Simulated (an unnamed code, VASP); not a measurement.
# Ca2Ge: VASP beside the unnamed code, part 2 of 2

Wanted: the spread between two codes on one cell, functional and k mesh.  The cell comes out of the VASP series on this material, whose earlier steps may have relaxed, scaled or displaced it; both programs get it as it stands.

VASP 6.6.1 and the unnamed code.

So far. Step 3 (VASP: band structure, LDA, spin-orbit coupling): The run ends at a pressure of -2.66 GPa.

### 4. Comparison

Known differences besides the PAW data sets themselves: spin-orbit coupling enters by fully relativistic files in the unnamed code and inside the spheres in VASP; the two LDA forms differ slightly; the cutoff is 420 eV in the unnamed code and 410 eV in VASP; the unnamed code makes its cores anew for this functional, VASP keeps those of its LDA data sets. Total energies have different zeros and are not compared.

Both answers:

```
                     quantity  unnamed  VASP  difference
               pressure (GPa)   -2.62  -2.66       +0.04
gap over the path points (eV)   0.516  0.512      +0.004
```

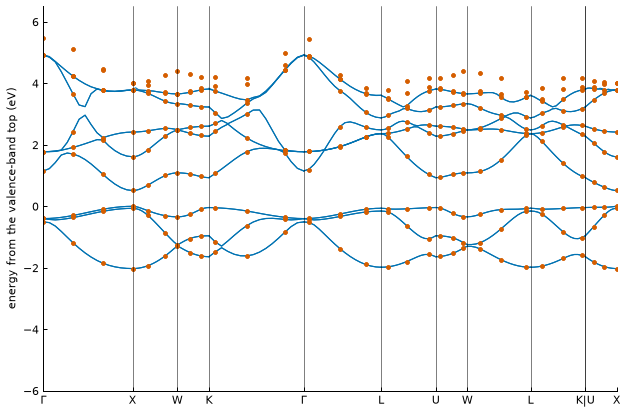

Bands from VASP (lines) and levels from the unnamed code (dots). Dots without a line are higher empty bands that the VASP plot leaves out.

Levels at points of the path, from each program's valence-band top (eV; 8 filled, then empty):

```
k (reciprocal lattice)                                                                        unnamed                                                                           VASP
     0.000 0.000 0.000  -7.34 -7.34 -0.50 -0.50 -0.39 -0.39 -0.39 -0.39 1.14 1.14 1.78 1.78 1.78 1.78  -7.33 -7.33 -0.51 -0.51 -0.40 -0.40 -0.40 -0.40 1.15 1.15 1.78 1.78 1.78 1.78
     0.167 0.000 0.167  -7.18 -7.18 -1.19 -1.19 -0.36 -0.36 -0.29 -0.29 1.71 1.71 1.92 1.92 2.43 2.43  -7.17 -7.17 -1.19 -1.19 -0.37 -0.37 -0.30 -0.30 1.70 1.70 1.92 1.92 2.44 2.44
     0.333 0.000 0.333  -6.82 -6.82 -1.85 -1.85 -0.16 -0.16 -0.09 -0.09 1.04 1.04 2.16 2.16 2.24 2.24  -6.81 -6.81 -1.85 -1.85 -0.16 -0.16 -0.10 -0.10 1.04 1.04 2.16 2.16 2.23 2.23
     0.500 0.000 0.500    -6.63 -6.63 -2.02 -2.02 -0.07 -0.07 0.00 0.00 0.52 0.52 1.61 1.61 2.42 2.42    -6.61 -6.61 -2.02 -2.02 -0.07 -0.07 0.00 0.00 0.51 0.51 1.61 1.61 2.42 2.42
     0.500 0.083 0.583  -6.63 -6.63 -1.93 -1.93 -0.29 -0.29 -0.14 -0.14 0.69 0.69 1.83 1.83 2.46 2.46  -6.61 -6.61 -1.94 -1.94 -0.29 -0.29 -0.14 -0.14 0.68 0.68 1.83 1.83 2.45 2.45
     0.500 0.183 0.683  -6.63 -6.63 -1.60 -1.60 -0.88 -0.88 -0.31 -0.31 1.01 1.01 2.29 2.29 2.54 2.54  -6.61 -6.61 -1.61 -1.61 -0.88 -0.88 -0.31 -0.31 1.00 1.00 2.29 2.29 2.53 2.53
     0.500 0.250 0.750  -6.63 -6.63 -1.30 -1.30 -1.24 -1.24 -0.34 -0.34 1.09 1.09 2.48 2.48 2.49 2.49  -6.61 -6.61 -1.30 -1.30 -1.24 -1.24 -0.34 -0.34 1.09 1.09 2.48 2.48 2.49 2.49
     0.450 0.300 0.750  -6.63 -6.63 -1.50 -1.50 -1.05 -1.05 -0.26 -0.26 1.06 1.06 2.38 2.38 2.56 2.56  -6.62 -6.62 -1.50 -1.50 -1.05 -1.05 -0.26 -0.26 1.05 1.05 2.38 2.38 2.56 2.56
     0.408 0.342 0.750  -6.64 -6.64 -1.61 -1.61 -0.97 -0.97 -0.10 -0.10 0.97 0.97 2.30 2.30 2.60 2.60  -6.62 -6.62 -1.61 -1.61 -0.97 -0.97 -0.10 -0.10 0.97 0.97 2.30 2.30 2.60 2.60
     0.350 0.350 0.700  -6.66 -6.66 -1.48 -1.48 -1.16 -1.16 -0.05 -0.05 1.07 1.07 2.44 2.44 2.69 2.69  -6.64 -6.64 -1.48 -1.48 -1.16 -1.16 -0.05 -0.05 1.07 1.07 2.44 2.44 2.69 2.69
```

Among the levels compared (up to four filled and three empty ones at each point), filled levels agree within 16 meV and empty ones within 13 meV.

### 5. The unnamed code: single point, LDA, spin-orbit coupling

With cell and atoms fixed, the geometry can't cause a difference; cores, projectors, grids and the points listed under the comparison can.

The cell comes out of the VASP series on this material, whose earlier steps may have relaxed, scaled or displaced it; both programs get it as it stands.

input.yaml

```yaml
crystal:
  lattice:
    - [0.0, 3.593705, 3.593705]
    - [3.593705, 0.0, 3.593705]
    - [3.593705, 3.593705, 0.0]
  atoms:
    - { symbol: Ca, position: [0.75, 0.75, 0.75] }
    - { symbol: Ca, position: [0.25, 0.25, 0.25] }
    - { symbol: Ge, position: [0.0, 0.0, 0.0] }
hamiltonian:
  xc: lda
  pseudopotentials: { kind: paw_fr }
magnetization:
  noncollinear: true
  spin_orbit: true
kpoints:
  mp_grid: { grid: [8, 8, 8] }
scf:
  occupations: { method: gaussian, width: 0.02 }
  n_extra_bands: 8
output:
  forces: true
  stress: true
  eigenvalues: true
```

Started as:

```
$ dft run input.yaml --threads 2 --pin off --max-ram 4608MiB --backend cpu --events-out ev --progress --plain --runs-dir out
```

Numbers of over 12 decimals in the logs are rounded to 6 here.

The log of the run:

```text
[...]
Crystal: 3 atoms, lattice volume = 92.823 Å³
Basis set: ecut = 420 eV, 1837 PW (Γ)
Bands: 42, of which v1, the nominal top of the filled ones, is band 34 counted from 1 (33 counted from 0)
Symmetry: 48 space group operations + 48 with time reversal
[...]
k-points: 29 of 512
[...]
k-point 0: bands = [... 30 lower, 5.1826, 5.1826, 5.1826, 5.1826, 6.7107, 6.7107, 7.3564, 7.3564, ... 4 higher]
  k-point 1: bands = [... 30 lower, 5.1582, 5.1582, 5.2295, 5.2295, 7.3336, 7.3336, 7.4004, 7.4004, ... 4 higher]
  k-point 2: bands = [... 30 lower, 5.2644, 5.2644, 5.3451, 5.3451, 7.5437, 7.5437, 7.5458, 7.5458, ... 4 higher]
  k-point 28: bands = [... 30 lower, 4.3311, 4.3311, 5.2299, 5.2299, 6.6684, 6.6684, 8.0579, 8.0579, ... 4 higher]
[key lines of the parts left out:]
SCF converged after 7 iterations
Magnetization: |M| = 0.0000 μB,  M = (+0.0000, +0.0000, +0.0000) μB
Free energy (F): -7763.009204 eV
Fermi energy:    5.832128 eV
P = ⅓ Tr σ = -2.6189 GPa (-26.189 kbar)
```

Wall time 5.8 s (2 threads of Intel Xeon at 2.60GHz (Ice Lake), shared host); peak memory 0.62 GiB.

The run ends at a pressure of -2.62 GPa.

### 6. VASP: single point, LDA, spin-orbit coupling

The same cell, functional (in two slightly different forms), mesh and smearing now go to VASP, with its own data sets and cutoff.

INCAR

```
SYSTEM = Ca2Ge
PREC = Accurate
ENCUT = 410
EDIFF = 1E-08
NELM = 100
ISMEAR = 0
SIGMA = 0.02
LREAL = .FALSE.
ALGO = Normal
GGA = CA
LNONCOLLINEAR = .TRUE.
MAGMOM = 0 0 0 0 0 0 0 0 0
NBANDS = 46
GGA_COMPAT = .FALSE.
LASPH = .TRUE.
LSORBIT = .TRUE.
LORBIT = 11
LWAVE = .FALSE.
LCHARG = .FALSE.
KPAR = 4
```

POSCAR

```
Ca2Ge
1.0
    0.0000000000      3.5937050000      3.5937050000
    3.5937050000      0.0000000000      3.5937050000
    3.5937050000      3.5937050000      0.0000000000
Ca Ge
2 1
Direct
    0.7500000000      0.7500000000      0.7500000000
    0.2500000000      0.2500000000      0.2500000000
    0.0000000000      0.0000000000      0.0000000000
```

KPOINTS

```
Automatic mesh
0
Gamma
8 8 8
0 0 0
```

KPOINTS_OPT

```
points round the band edges
26
Reciprocal
  0.5000000000   0.0000000000   0.5000000000 1
  0.5000000000   0.5000000000   0.0000000000 1
  0.5000000000  -0.0045756473   0.4954243527 1
  0.5000000000   0.0045756473   0.5045756473 1
  0.4954243527   0.0000000000   0.4954243527 1
  0.5045756473  -0.0000000000   0.5045756473 1
  0.4954243527  -0.0045756473   0.5000000000 1
  0.5045756473   0.0045756473   0.5000000000 1
  0.5000000000  -0.0171586774   0.4828413226 1
  0.5000000000   0.0171586774   0.5171586774 1
  0.4828413226   0.0000000000   0.4828413226 1
  0.5171586774  -0.0000000000   0.5171586774 1
  0.4828413226  -0.0171586774   0.5000000000 1
  0.5171586774   0.0171586774   0.5000000000 1
  0.5000000000   0.4954243527  -0.0045756473 1
  0.5000000000   0.5045756473   0.0045756473 1
  0.4954243527   0.5000000000  -0.0045756473 1
  0.5045756473   0.5000000000   0.0045756473 1
  0.4954243527   0.4954243527   0.0000000000 1
  0.5045756473   0.5045756473  -0.0000000000 1
  0.5000000000   0.4828413226  -0.0171586774 1
  0.5000000000   0.5171586774   0.0171586774 1
  0.4828413226   0.5000000000  -0.0171586774 1
  0.5171586774   0.5000000000   0.0171586774 1
  0.4828413226   0.4828413226   0.0000000000 1
  0.5171586774   0.5171586774  -0.0000000000 1
```

PAW data sets: Ca_sv and Ge_d (LDA family, release 64).

Started as:

```
$ mpirun -np 4 vasp_ncl
```

The log of the run:

```text
[... set-up lines as in an earlier step ...]
 entering main loop
       N       E                     dE             d eps       ncg     rms          rms(c)
[... 12 cycles as in an earlier step ...]
DAV:  13    -0.115448143344E+02    0.22338E-06   -0.93296E-06  3658   0.232E-02    0.196E-03
DAV:  14    -0.115448145556E+02   -0.22117E-06   -0.14638E-06  4448   0.770E-03    0.127E-03
DAV:  15    -0.115448145792E+02   -0.23679E-07   -0.65128E-08  3602   0.202E-03    0.490E-04
DAV:  16    -0.115448145776E+02    0.16344E-08   -0.10793E-08  2584   0.100E-03
   1 F= -.11544815E+02 E0= -.11544815E+02  d E =-.169301E-14  mag=     0.0000    -0.0000    -0.0000
 Start KPOINTS_OPT (optional k-point list driver)
k-point batch [1-26\26]
       N       E                     dE             ncg
DAV:   1    -0.574508001982E+04   -0.27617E+05     2892
DAV:   2    -0.140795396995E+05   -0.83345E+04     2424
DAV:   3    -0.152798564330E+05   -0.12003E+04     2986
DAV:   4    -0.154236001053E+05   -0.14374E+03     3920
[...]
DAV:  10    -0.154312375817E+05   -0.11375E-05     3488
DAV:  11    -0.154312375818E+05   -0.85167E-07     2712
DAV:  12    -0.154312375818E+05   -0.53569E-08     2432
```

Parts of OUTCAR (step 6):

```text
  Total       -1.5196926     -1.5196926     -1.5196926     -0.0000000     -0.0000000      0.0000000
  in kB      -26.2306512    -26.2306512    -26.2306512     -0.0000000     -0.0000000      0.0000000
  external PRESSURE =     -26.2306512 kB  Pullay stress =       0.0000000 kB

 POSITION                                       TOTAL-FORCE (eV/Angst)
 -----------------------------------------------------------------------------------
      5.39056      5.39056      5.39056        -0.000000     -0.000000     -0.000000
      1.79685      1.79685      1.79685         0.000000      0.000000      0.000000
      0.00000      0.00000      0.00000        -0.000000      0.000000     -0.000000
 -----------------------------------------------------------------------------------
    total drift:                                0.000000      0.000000      0.000000

  FREE ENERGIE OF THE ION-ELECTRON SYSTEM (eV)
  ---------------------------------------------------
  free  energy   TOTEN  =       -11.5448145776 eV

  energy  without entropy=      -11.5448145776  energy(sigma->0) =      -11.54481458

 magnetization (x)
# of ion       s       p       d       tot
------------------------------------------
    1       -0.000  -0.000   0.000  -0.000
    2        0.000  -0.000   0.000   0.000
    3        0.000   0.000   0.000   0.000
--------------------------------------------------
tot          0.000  -0.000   0.000  -0.000

 magnetization (y)
# of ion       s       p       d       tot
------------------------------------------
    1        0.000   0.000   0.000   0.000
    2        0.000   0.000   0.000   0.000
    3        0.000   0.000  -0.000  -0.000
--------------------------------------------------
tot          0.000   0.000  -0.000   0.000

 magnetization (z)
# of ion       s       p       d       tot
------------------------------------------
    1        0.000  -0.000   0.000  -0.000
    2        0.000  -0.000   0.000   0.000
    3       -0.000  -0.000  -0.000  -0.000
--------------------------------------------------
tot          0.000  -0.000  -0.000   0.000

[... 2 parts as in an earlier step ...]

[... 1 further part left out ...]
[key lines of the parts left out:]
E-fermi :   2.1346
```

The run ends at a pressure of -2.62 GPa.

### 7. Comparison

The two programs side by side:

```
              quantity  unnamed  VASP  difference
        pressure (GPa)   -2.62  -2.62        0.00
gap on the k mesh (eV)   0.516  0.512      +0.004
```

The unnamed code's pressure holds a Pulay correction of 0.01 GPa; VASP's holds none.

### 8. Summary of results

| Quantity | Value |
| --- | --- |
| difference in gap over the path points (band structure, LDA, spin-orbit coupling) | 0.0041 eV |
| difference in gap on the k mesh (single point, LDA, spin-orbit coupling) | 0.0041 eV |

The difference in gap over the path points is 0.0041 eV (band structure, LDA, spin-orbit coupling), within the 0.08 eV picked in this series as the mark of a large difference. 3 further runs on this material are not shown. How closely two codes agree says nothing of how well the functional describes the real material.

[Lines on the potential files, build, host, timing and source positions are cut from VASP's logs without a mark.]

[Logs are printed without paths, hosts, clocks, repeated set-up lines and the standing remarks that a program may print on its own settings, such as how far it seeks lower states.]

[Hosts, paths, dates, database ids (printed as entryN), source tags and the programs' standing remarks are cut or masked in the printed files.]
